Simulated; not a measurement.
# Single-point calculation of Li₃Sb

Li₃Sb (Fm-3m, 4 atoms in the cell), computed with DFT r2SCAN, scalar-relativistic, plane waves, PAW, no spin polarisation.

The structure derives from an entry of the Crystallography Open Database. Figures and captions count atoms from 1; the log counts them from 0 in places.

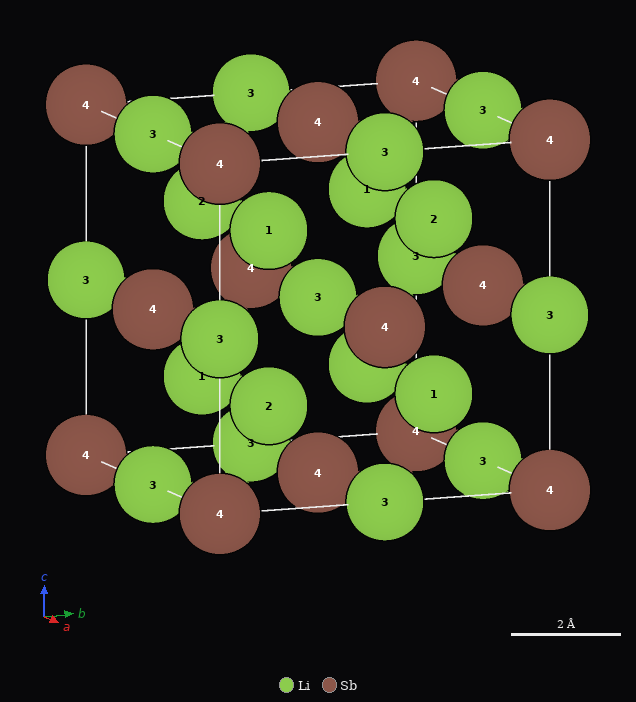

The structure (spheres-only view of the cell 4 times as large as that of the calculation, set on its symmetry axes, seen slightly off an axis; atoms are numbered from 1 in the order of the input). An atom can appear more than once, as a periodic image.

Input file
```yaml
crystal:
  lattice:
    - [0.0, 3.2865, 3.2865]
    - [3.2865, 0.0, 3.2865]
    - [3.2865, 3.2865, 0.0]
  atoms:
    - { symbol: Li, position: [0.25, 0.25, 0.25] }
    - { symbol: Li, position: [0.75, 0.75, 0.75] }
    - { symbol: Li, position: [0.5, 0.5, 0.5] }
    - { symbol: Sb, position: [0.0, 0.0, 0.0] }
basis:
  ecutwfc: 500
kpoints:
  mp_grid: { grid: [6, 6, 6] }
hamiltonian:
  xc: r2scan
scf:
  occupations: { method: gaussian, width: 0.1 }
output:
  forces: true
  stress: true
  eigenvalues: true
```

Run on 1 thread of Arm Neoverse V2, 24 GiB of memory available, shared host.

Launch command:
```bash
dft run input.yaml --threads 1 --pin off --max-ram 2560MiB --backend cpu --events-out ev --progress --plain --runs-dir out
```

The program's output
```
Engine: dft, aarch64-unknown-linux-gnu
Pseudopotentials: kind: paw
Pseudopotential: Li, paw, valence charge 3, recommended cutoff 500 eV (meta_gga), Li.paw
Pseudopotential: Sb, paw, valence charge 15, recommended cutoff 500 eV (meta_gga), Sb.paw
Functional definition: r2SCAN
  parameter k0 = 0.174
  parameter k1 = 0.065
  parameter a1 = 4.9479
  exchange = r2scan_x(k0 = k0, k1 = k1, a1 = a1)
  correlation = r2scan_c
Crystal: 4 atoms, lattice volume = 70.996 Å³
Basis set: ecut = 500 eV, 1807 PW (Γ), exchange–correlation on 144×144×144 points (64 copies of the dense FFT grid, shifted against one another)
Bands: 16, of which v1, the nominal top of the filled ones, is band 12 counted from 1 (11 counted from 0)
Symmetry: 48 space group operations
Space group: Fm-3m (ITA 225), of the structure as read, at distance tolerance 4.1e-5 Å
k-points: 16 of 216
Non-local potential: Li, projectors of the file, l = 0: 3, l = 1: 2, l = 2: 1
Non-local potential: Sb, projectors of the file, l = 0: 2, l = 1: 2, l = 2: 2, l = 3: 2
PAW form: soft (Blöchl's): semilocal exchange-correlation on the pseudo side does not see the compensation charge
PAW frozen core: Sb, regenerated for the run's functional (the file was generated under x = pbe(κ = 0.804, μ = 0.2195149727645171), c = pbe(β = 0.06672455060314922))
PAW one-centre angular grid: Li, 302 points (default); XC on 327 of its mesh's 2665 points in the sphere
PAW one-centre angular grid: Sb, 590 points (default); XC on 160 Gauss nodes
Initial density: superposition of atomic densities (neutral atoms: chi_scale 0, normalization atom), corrected by the library's trained network
Initial wavefunctions: pseudopotential atomic-orbital guess
Functional: x = r2scan, c = r2scan; τ floored in thin density (d = 2e-4 eV/Å³)
SCF iter   1: F=—  HF=-7117.378993 eV  |F-HF|=—  |Δ(HF+E_count)|=         —  Δρ=3.23e-3  dr2=2.42e-3  dr2_τ=3.59e-3  ethr=1.77e-3  ⟨swp⟩=5.8  Hψ=1309  notcnv=0
preconditioner: auto → none  [insulator: Δε(μ)=0.944 eV  Ē_g=8.017 eV  σ=0.100 eV  W_gap=1.00  n_scr=14 (ndim 8)  ℏωp=12.5 eV  f_vac=0.000  D(μ)=0.00/eV (n_scr^D=0)  ε∞_Penn≈3.4]
SCF iter   2: F=—  HF=-7117.447236 eV  |F-HF|=—  |Δ(HF+E_count)|=   6.82e-2  Δρ=1.54e-3  dr2=1.30e-3  dr2_τ=2.71e-5  ethr=1.01e-5  ⟨swp⟩=2.4  Hψ=650  notcnv=0
SCF iter   3: F=—  HF=-7117.448611 eV  |F-HF|=—  |Δ(HF+E_count)|=   1.37e-3  Δρ=5.23e-4  dr2=8.27e-5  dr2_τ=1.04e-5  ethr=5.42e-6  ⟨swp⟩=2.0  Hψ=320  notcnv=0
SCF iter   4: F=—  HF=-7117.448691 eV  |F-HF|=—  |Δ(HF+E_count)|=   7.97e-5  Δρ=1.01e-4  dr2=3.85e-6  dr2_τ=1.00e-7  ethr=3.45e-7  ⟨swp⟩=2.0  Hψ=320  notcnv=0
SCF iter   5: F=—  HF=-7117.448693 eV  |F-HF|=—  |Δ(HF+E_count)|=   2.15e-6  Δρ=2.14e-5  dr2=8.78e-7  dr2_τ=6.51e-9  ethr=1.60e-8  ⟨swp⟩=2.0  Hψ=400  notcnv=0
SCF iter   6: F=-7117.448693 eV  HF=-7117.448693 eV  |F-HF|=3.87e-8  |Δ(HF+E_count)|=   2.85e-8  Δρ=7.17e-6  dr2=5.16e-8  dr2_τ=1.09e-9  ethr=4.17e-10  ⟨swp⟩=3.5  Hψ=979  notcnv=0
SCF 1 converged in 6 iterations: F = -7117.448693 eV  dr2 = 5.16e-8
  greatest PAW one-centre occupation: 0.999 electrons in one spin orbital (limit 2), on the Li atom at site 1 (counted from 0), in its partial waves of l = 0
```

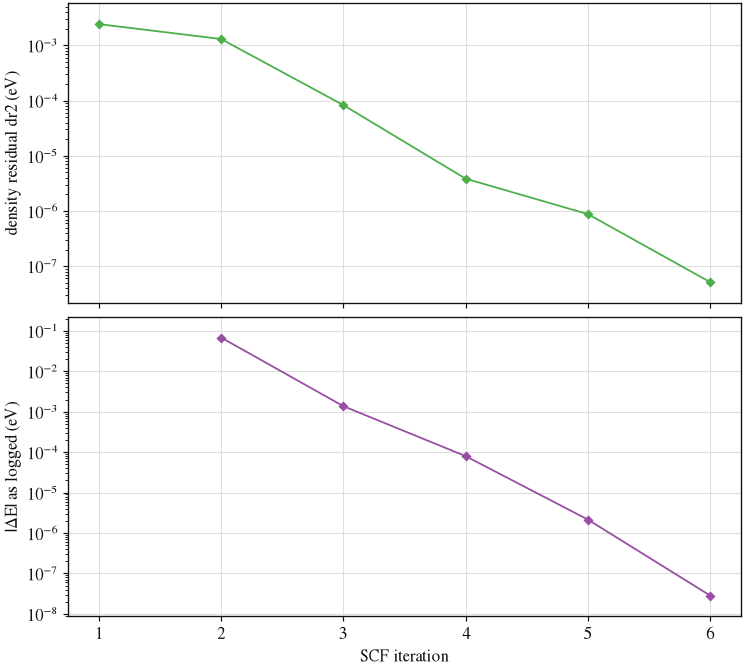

Convergence of the self-consistent field: density residual dr2 and size of the energy change against the SCF iteration. The residual falls at every step.

```
SCF converged after 6 iterations
Free energy (F): -7117.448693 eV
Harris-Foulkes:  -7117.448693 eV  (|F-HF|=3.87e-8)
Internal energy: -7117.448693 eV  (E = F + TS)
E sigma→0 (E₀):  -7117.448693 eV
Fermi energy:    5.889279 eV
--- Per-component energies (eV) ---
  E_band       = -473.787990
  E_kinetic    = 273.582654
  E_local      = -2171.280298  (includes V_loc(G=0)·N_el)
  E_nonlocal   = 264.500710
  E_hartree    = 928.420217
  E_xc         = -159.377310
  E_vxc        = -148.296966  (∫ρ·V_xc dr)
  E_paw        = -4669.582474  (= ΣΔE_a)
  E_vpaw       = -558.688225  (= ΣTr[D̂ρ^β])
  E_aug_tail   = -0.000292  (compensation charges beyond the density's cutoff)
  E_vtau       = 9.551695  (kinetic-family band-sum trace: ∫τ·v_τ [+ j·A + Jᵃ·Aᵃ] dr)
  E_ewald      = -1584.217935
  E_core_change = 0.506037  (= ΣΔE_core)
  E_smearing   = -0.000000  (= −TS)
  E_closure    = 0.000000  (closes the sum)
  Σ components = -7117.448693   (vs F -7117.448693, Δ=0.00e0)
--- Forces (eV/Å), atoms counted from 1 ---
  atom   1  Li     0.00000000    -0.00000000     0.00000000
  atom   2  Li     0.00000000    -0.00000000     0.00000000
  atom   3  Li     0.00000000    -0.00000000     0.00000000
  atom   4  Sb    -0.00000000     0.00000000    -0.00000000
  max |Σ_I F_I| component: 1.50e-17 eV/Å
--- Stress (GPa, compression-positive) ---
       -0.425547       0.000000      -0.000000
       -0.000000      -0.425547      -0.000000
        0.000000       0.000000      -0.425547
  P = ⅓ Tr σ = -0.4255 GPa (-4.255 kbar)
--- Band table (eV; the first three rows and the last of 16) ---
  k-point 0: bands = ["-43.2268", "-42.2233", "-42.2147", "-23.1181", "-23.1181", "-23.1181", "-23.1058", "-23.1058", "-4.2811", "5.3394", "5.3394", "5.3394", "8.2606", "8.7572", "8.7572", "8.7572"]
  k-point 1: bands = ["-43.2267", "-42.2227", "-42.2153", "-23.1177", "-23.1177", "-23.1177", "-23.1058", "-23.1058", "-4.1288", "3.8783", "5.1169", "5.1169", "8.3923", "9.0615", "9.0615", "10.2219"]
  k-point 2: bands = ["-43.2266", "-42.2212", "-42.2169", "-23.1170", "-23.1170", "-23.1168", "-23.1057", "-23.1057", "-3.7668", "2.1493", "4.8025", "4.8025", "8.2643", "8.3878", "8.3878", "11.5621"]
  k-point 15: bands = ["-43.2264", "-42.2197", "-42.2183", "-23.1171", "-23.1157", "-23.1149", "-23.1064", "-23.1049", "-3.2466", "2.1640", "2.7748", "2.9198", "7.6674", "9.7857", "10.4725", "12.2371"]
```

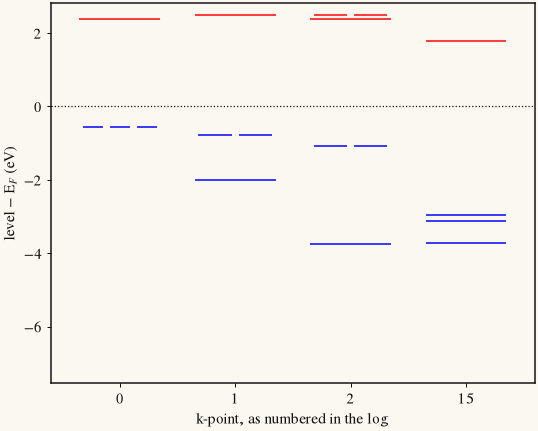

Kohn–Sham levels near the Fermi level (dotted) at the few k-points that the log prints; levels within 0.02 eV of each other stand side by side. Among these points the highest filled and lowest empty levels are 2.33 eV apart; the gap on the full mesh, 1.10 eV, has an edge at a point that isn't printed.

Key numbers

| quantity | value |
| --- | --- |
| outcome | converged |
| space group (tolerance 0.01 Å) | Fm-3m (225) |
| electrons treated | 24 |
| free energy | −7117.4487 eV |
| Fermi energy | 5.889 eV |
| gap on the k-point mesh | 1.10 eV |
| pressure | −0.43 GPa |
| largest force (length of the vector) | under 0.001 eV/Å |
| wall time | 3 s |
| peak memory | 0.51 GiB |
